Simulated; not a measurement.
# Counting the atoms in a cell of Hg

Hg (space group I4/mmm, No. 139), with a = 3.518 Å and c = 3.837 Å. This is the relaxed structure, by PBEsol.

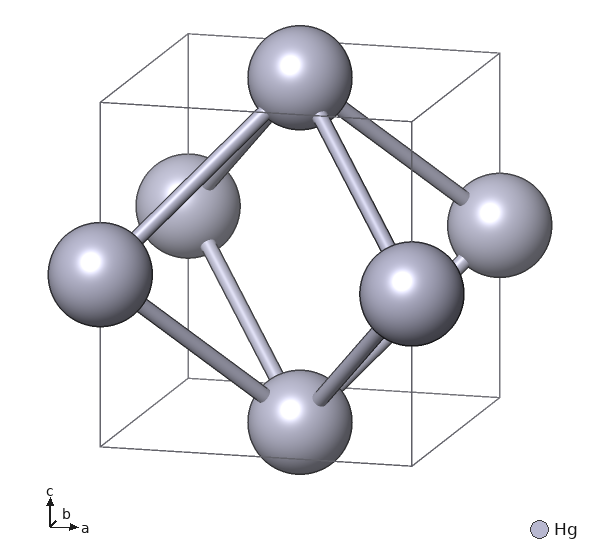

The picture shows more atoms than one cell owns: a corner is shared by eight cells, an edge by four and a face by two. That gives:

| element | place | drawn | share of each | atoms |
| --- | --- | --- | --- | --- |
| Hg | on an edge | 4 | 1/4 | 1 |
| Hg | on a face | 2 | 1/2 | 1 |

So the cell holds 2 Hg.

Its volume is 47.50 Å³ and the atoms in it weigh 401.18 u, so the density is 401.18 × 1.6605 / 47.50 = 14.03 g/cm³.

The run says nothing on whether this crystal structure is the stable one.

The underlying crystal structure is not the ambient form of Hg, or its cell was measured under non-ambient conditions.

The run (cell relaxation, PBEsol, Hg, 1 atom, k-mesh 14×14×14, cutoff 898 eV) took 45 s on 4 threads of Arm Neoverse V1, shared host.
